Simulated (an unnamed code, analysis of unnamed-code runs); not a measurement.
# Barriers of 4 defect hops in Ba₂ZnF₆ (I4/mmm)

What do single jumps of point defects cost in Ba₂ZnF₆ (I4/mmm)? 4 of them are compared.

Plane-wave DFT (LDA) in the unnamed code. For each hop both ends were relaxed and joined by a climbing-image band in a supercell, at fixed charge and with no image-charge correction. Cells with an odd electron count are spin-polarised. Left out are bands with an unsampled step, a second maximum, a lower structure on the way or a barrier under 0.03 eV, hosts that distort, and hops whose barrier moves by over a quarter on a mesh of more points; some further systems are held out of this collection. These are calculated values, not measurements.

**1. The hops**

A hop between unlike places has two barriers. The larger one, the climb from the lower place, is used for the ranking. Forward is the direction in which the atom was set to move. A move is called local where the atom goes under 2 Å and keeps its one covalent partner, or under 1.7 Å into a vacancy: alone, such a move is unlikely to carry an atom through the crystal.

```
            hop  charge  kind  largest displacement of an atom (Å)  forward (eV)  backward (eV)  host atoms                k-points  core time
V_F hop, path a      +1  jump                                 2.44          0.30           0.11          36  one point at (¼, ¼, ¼)     17 min
V_F hop, path b       0  jump                                 2.49          0.67           0.29          36   the zone centre alone     20 min
V_F hop, path b      +1  jump                                 2.49          0.33           0.74          36   the zone centre alone     13 min
V_F hop, path a       0  jump                                 2.84          1.05           0.75          36  one point at (¼, ¼, ¼)     53 min
```

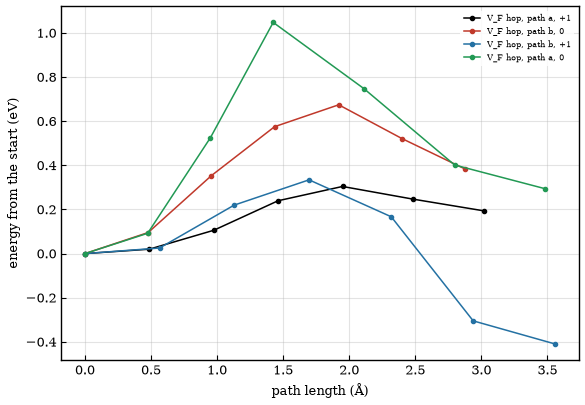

Energy along the bands.

**2. The surroundings of the moving atom**

For the atom that moves farthest (on an interstitialcy path it can be the one pushed off its site), the atoms within 15 % of the nearest distance describe the place that it leaves and the one that it passes.

```
            hop  charge                                      at the start                                        at the top  larger barrier (eV)
V_F hop, path a      +1                            2 Zn at 1.97 to 2.13 Å                                    1 Zn at 1.84 Å                 0.30
V_F hop, path b       0  4 Ba at 2.53 to 2.62 Å and 7 F at 2.80 to 2.90 Å  2 Ba at 2.47 Å, 2 F at 2.58 Å and 1 Zn at 2.59 Å                 0.67
V_F hop, path b      +1  4 Ba at 2.53 to 2.59 Å and 6 F at 2.77 to 2.91 Å          3 Ba at 2.43 to 2.57 Å and 2 F at 2.57 Å                 0.74
V_F hop, path a       0                            2 Zn at 2.02 to 2.15 Å                                    1 Zn at 1.90 Å                 1.05
```

**3. What came out**

```yaml
larger_barrier_v_f_hop_path_a_charge_plus_1: 0.30 eV
larger_barrier_v_f_hop_path_b_charge_0: 0.67 eV
larger_barrier_v_f_hop_path_b_charge_plus_1: 0.74 eV
larger_barrier_v_f_hop_path_a_charge_0: 1.05 eV
```

What this shows: Of the jumps kept, the larger barrier is lowest for V_F hop, path a at charge +1 (0.30 eV) and highest for V_F hop, path a at charge 0 (1.05 eV). With an assumed prefactor of 1e13 per second, one uphill hop a second along one path needs about 120 K for V_F hop, path a (+1) and 410 K for V_F hop, path a (0). Of the paths run at two charges, V_F hop, path a changes most, by the larger barrier: 0.30 eV at +1 and 1.05 eV at 0. The displacement differs between the charges (2.44 and 2.84 Å), so it isn't quite the same jump. Whether the added carriers are bound to the defect, and whether each charge is stable, wasn't tested. The sampling wasn't checked. The rows differ in cell or k-points. These are barriers of single jumps: diffusion also needs the defects, whose formation energies aren't counted here, and a chain of jumps that crosses the crystal. Other paths weren't searched, and for 2 of the 4 hops the top wasn't tested as a first-order saddle. Periodic copies stand 8.1 Å apart or more.

Measured cost of this study's runs, whether or not they are used above (unnamed code, cutoff 420 eV), on shared hosts:

| run | level | formula | atoms | charge | k-mesh | hardware | runs | wall time |
| --- | --- | --- | --- | --- | --- | --- | --- | --- |
| cell relaxation | LDA | Ba2ZnF6 | 9 | 0 | 9×9×9 | 4 threads of Arm Neoverse V1 | 1 | 75 s |
| relaxation of atoms | LDA | Ba8Zn4F23 | 35 | +1 | 1×1×1 | 4 threads of Arm Neoverse V1 | 2 | 14 to 21 s each |
| nudged elastic band | LDA | Ba8Zn4F23 | 35 | +1 | 1×1×1 | 4 threads of Arm Neoverse V1 | 1 | 2.7 min |
| SCF | LDA | Ba8Zn4F23 | 35 | +1 | 1×1×1 | 4 threads of Arm Neoverse V1 | 1 | 4.1 s |
| saddle search | LDA | Ba8Zn4F23 | 35 | +1 | 1×1×1 | 4 threads of Arm Neoverse V1 | 1 | 3 min |
| relaxation of atoms | LDA, spin-polarised | Ba8Zn4F23 | 35 | 0 | 1×1×1 | 4 threads of Arm Neoverse V1 | 2 | 28 to 33 s each |
| nudged elastic band | LDA, spin-polarised | Ba8Zn4F23 | 35 | 0 | 1×1×1 | 4 threads of Arm Neoverse V1 | 1 | 4 min |
| SCF | LDA, spin-polarised | Ba8Zn4F23 | 35 | 0 | 1×1×1 | 4 threads of Arm Neoverse V1 | 1 | 8.9 s |
| saddle search | LDA, spin-polarised | Ba8Zn4F23 | 35 | 0 | 1×1×1 | 4 threads of Arm Neoverse V1 | 1 | 2.6 min |
| nudged elastic band (altered settings) | LDA, spin-polarised | Ba8Zn4F23 | 35 | 0 | 1×1×1 | 4 threads of Arm Neoverse V1 | 1 | 3.9 min |
| cell relaxation | LDA | Ba2ZnF6 | 9 | 0 | 9×9×9 | 4 threads of Arm Neoverse V2 | 2 | 61 to 75 s each |
| relaxation of atoms | LDA | Ba8Zn4F23 | 35 | +1 | 1×1×1 | 4 threads of Arm Neoverse V2 | 2 | 29 s each |
| nudged elastic band | LDA | Ba8Zn4F23 | 35 | +1 | 1×1×1 | 4 threads of Arm Neoverse V2 | 1 | 3.2 min |
| SCF | LDA | Ba8Zn4F23 | 35 | +1 | 1×1×1 | 4 threads of Arm Neoverse V2 | 1 | 8 s |
| relaxation of atoms | LDA, spin-polarised | Ba8Zn4F23 | 35 | 0 | 1×1×1 | 4 threads of Arm Neoverse V2 | 2 | 64 to 68 s each |
| nudged elastic band | LDA, spin-polarised | Ba8Zn4F23 | 35 | 0 | 1×1×1 | 4 threads of Arm Neoverse V2 | 1 | 11 min |
| SCF | LDA, spin-polarised | Ba8Zn4F23 | 35 | 0 | 1×1×1 | 4 threads of Arm Neoverse V2 | 1 | 19 s |
| nudged elastic band (altered settings) | LDA, spin-polarised | Ba8Zn4F23 | 35 | 0 | 1×1×1 | 4 threads of Arm Neoverse V2 | 1 | 11 min |

[Logs are printed without paths, hosts, clocks, repeated set-up lines and the standing remarks that a program may print on its own settings, such as how far it seeks lower states.]

[Hosts, paths, dates, database ids (printed as entryN), source tags and the programs' standing remarks are cut or masked in the printed files.]
